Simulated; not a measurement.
# The self-interstitial C_i (6-fold void) in C (Fd-3m) at charge −2, part 2 of 2

Aim: the structure, spin and electronic states of C_i (6-fold void) in C (Fd-3m) with charge −2. The model is a cell of 128 host atoms with 1 C put in.

Plane-wave PAW DFT, PBEsol; relaxation and single points of a defect supercell at fixed charge in a uniform background.

So far. Step 2 (Relaxing the atoms, PBEsol): Among the bonds that opened: C77–C70 1.54 to 2.19 Å; C77–C78 1.54 to 2.21 Å.

## Step 3: Single point on the relaxed structure

Level of this step: plane-wave PAW DFT, PBEsol; single point of a charged defect supercell on the structure relaxed with PBEsol; PAW set soft_1.

The relaxed structure is kept and the sampling changed to a 2×2×2 shifted mesh. This run also reports how far each state near the gap is spread.

The sampling is now a 2×2×2 shifted mesh.

qm2.point/input.yaml

```yaml
crystal:
  checkpoint: "../qm2.relax.run"
  host: checkpoint
total_charge: -2
basis:
  ecutwfc: 420
  xc_grid: 2
hamiltonian:
  xc: pbesol
  pseudopotentials: { kind: paw, paw: { folder: soft_1 }, xc_functional: pbe }
kpoints:
  mp_grid: { grid: [2, 2, 2], shift: [0.5, 0.5, 0.5] }
scf:
  occupations: { method: fermi_dirac, width: 0.01 }
  max_iter: 60
output:
  forces: true
  eigenvalues: true
  charged_corrections:
    epsilon: 5.87
    static_epsilon: 5.87
    defect_position: [0.53125, 0.15625, 0.65625]
  eigenstates: { localisation: true }
  populations: true
  band_densities: [{ bands: [v1, v1] }, { bands: [c1, c1] }]
  write_density: true
  write_potential: true
  volumetric_format: npy
checkpoint:
  read: "../qm2.relax.run"
  write: "../qm2.point.run"
  compress: false
  write_wavefunctions: false
  write_every: 100000
```

Command:

```console
dft run input.yaml --threads 4 --pin off --max-ram 15073MiB --backend cpu --events-out ev --progress --plain --runs-dir out
```

Numbers of over 12 decimals in the logs are rounded to 6 here.

The log of the run:

```text
[...]
crystal.checkpoint: the structure is that of <dir>, a `relax` run, at its step 26: its result, under pbesol at a charge of -2 e; 129 atoms read, 0 with a starting moment; crystal.structure_sha256 for this input is
[...]
Crystal: 129 atoms, lattice volume = 718.100 Å³
Basis set: ecut = 420 eV, 14163 PW (Γ), exchange–correlation on 144×144×144 points (8 copies of the dense FFT grid, shifted against one another)
Bands: 388, of which v1, the nominal top of the filled ones, is band 259 counted from 1 (258 counted from 0)
Symmetry: 1 space group operations
[...]
k-points: 4 of 8 (time reversal used)
[...]
SCF iter   6: F=-31775.000462 eV  HF=-31775.000462 eV  |F-HF|=2.49e-9  |Δ(HF+E_count)|=   2.12e-8  Δρ=8.78e-7  dr2=5.47e-9  ethr=1.93e-11  ⟨swp⟩=13.0  Hψ=10597  notcnv=0
SCF 1 converged in 6 iterations: F = -31775.000462 eV  dr2 = 5.47e-9
[...]
SCF converged after 6 iterations
Free energy (F): -31775.000462 eV
[...]
Internal energy: -31775.000462 eV  (E = F + TS)
E sigma→0 (E₀):  -31775.000462 eV
Fermi energy:    17.580145 eV
[...]
--- Forces (eV/Å), atoms counted from 1 ---
  atom   1  C      0.04374068     0.01926309     0.04161599
  atom   2  C     -0.03720488    -0.02507116    -0.03759282
  [... 37 atoms left out ...]
  atom  40  C     -0.02101195    -0.04629141    -0.01477611
  [... 6 atoms left out ...]
  atom  47  C     -0.04194193     0.08370714     0.11049220
  atom  48  C     -0.07542226    -0.02960689    -0.05546334
  [... 21 atoms left out ...]
  atom  70  C     -0.01100540     0.14129925    -0.00724537
  atom  71  C     -0.01394008     0.03224516    -0.02110060
  atom  72  C     -0.01256537    -0.04788909    -0.03925121
  [... 4 atoms left out ...]
  atom  77  C      0.04298139    -0.15896239     0.04878000
  atom  78  C     -0.08884354    -0.00642349    -0.08556228
  atom  79  C      0.06784247     0.04337835     0.06950472
  [... 49 atoms left out ...]
  atom 129  C      0.03895317     0.13435131     0.03800564
  max |Σ_I F_I| component: 8.33e-6 eV/Å
--- Charged-cell corrections in eV (Makov–Payne, q = -2.000 e, ε = 5.870) ---
[...]
E_corr1          = +1.582420  (monopole, q²α_M/2εL)
[...]
--- Band table (eV) ---
[...]
[... further k-points left out ...]
--- Löwdin populations: 129 sites ---
  site symbol       q [e]
     0      C      3.9977
     1      C      3.9972
  [... 37 atoms left out ...]
    39      C      3.9970
  [... 6 atoms left out ...]
    46      C      3.9998
    47      C      3.9969
  [... 21 atoms left out ...]
    69      C      3.9690
    70      C      3.9822
    71      C      4.0056
  [... 4 atoms left out ...]
    76      C      4.2832
    77      C      3.9723
    78      C      3.9819
  [... 49 atoms left out ...]
   128      C      4.2855
  spilling = 0.003591 (of n_electrons = 518.000000)
--- Band densities, each state counted as filled ---
  window                                       electrons  max residual (eV)  cut levels
  bands: [v1, v1]                               2.000000             2.0e-9           0
  bands: [c1, c1]                               2.000000             3.1e-4           0
```

It took 2.1 min on 4 threads of Arm Neoverse V1, shared host; peak memory 5 GiB.

The column dr2 measures how far the density is from self-consistency, as an energy; F and HF (Harris–Foulkes) agree once it is small.

Under PBEsol at a 2×2×2 shifted mesh the largest force component on this structure is 0.16 eV/Å, so it isn't at rest in these settings.

States next to the filling edge at the first k-point, on the run's own zero (eigenstates.tsv). The participation number counts the atoms that a state is spread over, of 129; bands count from 0.

| spin | band | energy (eV) | occupation | participation | largest share on | share |
| --- | --- | --- | --- | --- | --- | --- |
| both | 253 | 12.795 | 2.00 | 106.8 | C129 | 0.03 |
| both | 254 | 13.046 | 2.00 | 16.7 | C129 | 0.15 |
| both | 255 | 13.293 | 2.00 | 126.1 | C77 | 0.01 |
| both | 256 | 13.404 | 2.00 | 123.1 | C46 | 0.01 |
| both | 257 | 17.031 | 2.00 | 5.4 | C77 | 0.42 |
| both | 258 | 17.052 | 2.00 | 5.4 | C129 | 0.42 |
| both | 259 | 17.978 | 0.00 | 114.0 | C127 | 0.01 |
| both | 260 | 18.042 | 0.00 | 122.7 | C128 | 0.01 |
| both | 261 | 18.113 | 0.00 | 114.6 | C119 | 0.01 |
| both | 262 | 18.144 | 0.00 | 113.5 | C9 | 0.02 |
| both | 263 | 18.230 | 0.00 | 109.1 | C129 | 0.02 |

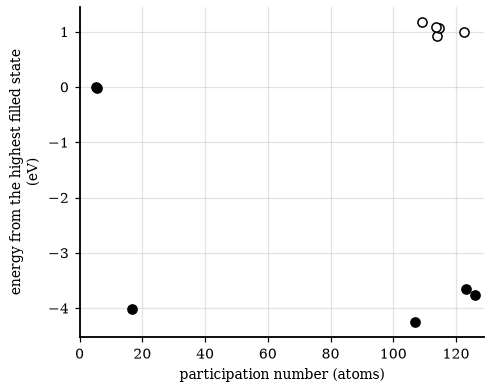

States next to the filling edge at the first k-point: energy against spread. Filled marks are occupied, open marks empty.

Under PBEsol at the first k-point of a 2×2×2 shifted mesh, the highest filled state is spread over 5 of 129 atoms, and the lowest empty one, 0.93 eV above it, is spread over 114 of 129 atoms.

Valence electrons by atom (Löwdin), nearest atoms first, with the excess over far atoms of the same element, which can also hold differences between inequivalent host sites (the log counts sites from 0):

| atom | distance from the centre (Å) | electrons | excess |
| --- | --- | --- | --- |
| C129 | 0.92 | 4.286 | 0.287 |
| C70 | 1.47 | 3.969 | -0.029 |
| C78 | 1.47 | 3.972 | -0.026 |
| C79 | 1.55 | 3.982 | -0.016 |
| C72 | 1.55 | 4.006 | 0.007 |
| C71 | 1.55 | 3.982 | -0.016 |
| C77 | 2.07 | 4.283 | 0.285 |
| C47 | 2.27 | 4.000 | 0.002 |

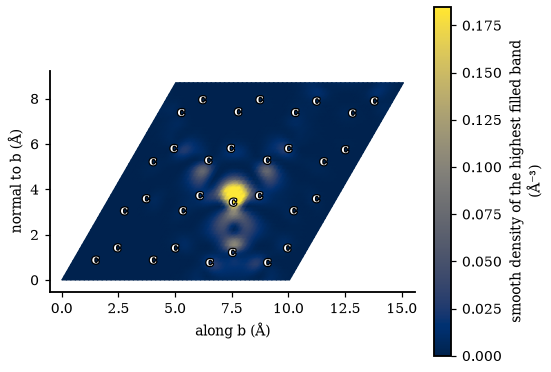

Smooth density of the highest filled band in the bc plane at fractional x = 0.531, through the centre, with atoms of C within 0.45 Å of it.

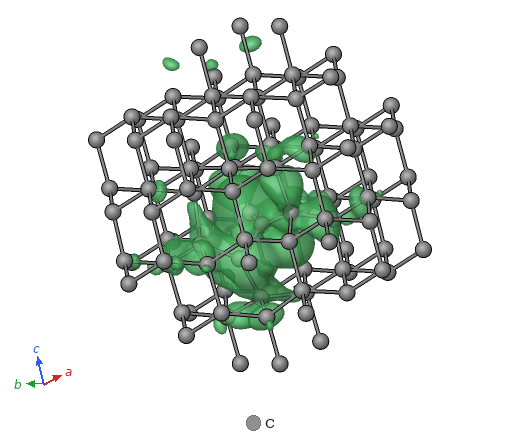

Surface of smooth density of the highest filled band = 0.011 Å⁻³, which holds about 70 % of the integral of its size. Atoms within 5.5 Å of the centre are drawn.

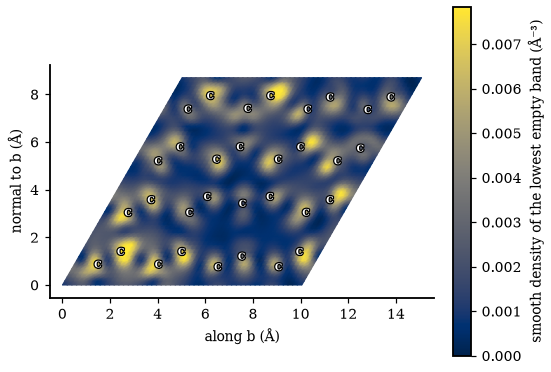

Smooth density of the lowest empty band in the bc plane at fractional x = 0.531, through the centre, with atoms of C within 0.45 Å of it.

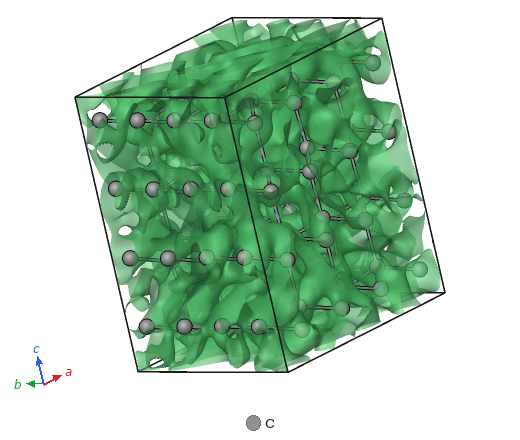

Surface of smooth density of the lowest empty band = 0.0026 Å⁻³, which holds about 70 % of the integral of its size.

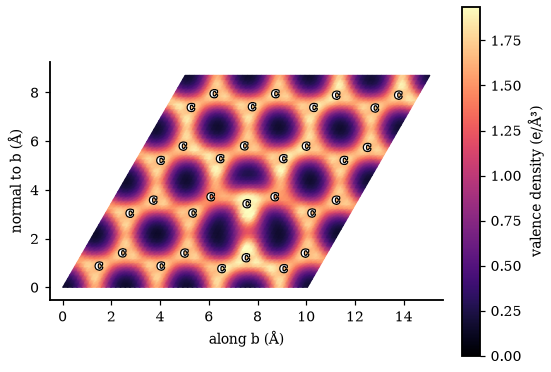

Valence density in the bc plane at fractional x = 0.531, through the centre, with atoms of C within 0.45 Å of it. It is the smooth field of the valence electrons, not physical close to the nuclei.

From the caveats of place-levels on the PBEsol run of this state at a 2×2×2 shifted mesh, each cut to its opening words:

- charge −2: how wide its charge is, is not read beside other atoms or cores, and a band state would take no correction
- charge −2: a band-filling correction moves a carrier to the host's band edge, which changes its energy by -0.496 eV
- charge −2: the far atoms show a dipole or second moment of the defect's charge, for which the correction takes or leaves out 0.155 eV: further moments aren't read, and [...]

## Step 4: Outcome

```yaml
charge: −2
total_moment: none, the run has no spin polarisation
energy_gained_in_the_first_finished_relaxation_of_this_state_as_set_up: 17.27 eV, from the start as set up
largest_displacement_from_the_places_given_at_the_start: 0.92 Å
neighbours_of_c129: C 1.30, C 1.39, C 1.39, C 2.19, C 2.19, C 2.19, C 2.19, C 2.20, C 2.20 Å
highest_filled_state_at_the_first_k_point: spread over 5 of 129 atoms
lowest_empty_state_at_the_first_k_point: 0.93 eV above it, spread over 114 of 129 atoms
```

**Reading.** At charge −2 the cell relaxes by 17.27 eV from its start (a figure that depends in part on that start) in its first finished relaxation; after the last one (PBEsol) atoms stand up to 0.92 Å from the places given at the start; at the first k-point the highest filled state is spread over 5 of 129 atoms and the lowest empty one lies 0.93 eV above it. place-levels (PBEsol) holds charge −2 at 0 μB, and puts (−1/−2) at 4.02 eV (with band filling) above the valence top, with a gap of 4.02 eV. The energy fell by 17.268 eV from the randomly displaced start; against the sites as typed, C129 ends farthest off, by 0.92 Å, once the mean shift is taken out. C129 ends 0.92 Å from where it was put, so the defect's name tells the start alone. Against a neutral run at the same places, place-levels reads the difference in charge as narrow (1.14 Å where it is widest against the cell, wide from 1.42 Å); the carrier so read can be that of either run. Under PBEsol at a 2×2×2 shifted mesh, the place-levels run that reads this state adds a band-filling term of -0.50 eV, which it does where it finds carriers beyond a band edge of the host. Filled and empty levels lie under 1 eV apart, and no spin-polarised run was made, so a triplet could lie lower. Keep in mind: PBEsol makes the gap too small and tends to spread out bound carriers; force components of up to 0.16 eV/Å remain in a run at the final settings.

[Logs are printed without paths, hosts, clocks, repeated set-up lines and the standing remarks that a program may print on its own settings, such as how far it seeks lower states.]

[Hosts, paths, dates, database ids (printed as entryN), source tags and the programs' standing remarks are cut or masked in the printed files.]

[A defect's name tells the site on which it was built; relaxed atoms can leave that site.]

[For some hosts the program warned that the k-mesh of the response run may be too coarse for force constants and the static dielectric constant; such warnings are not shown here.]
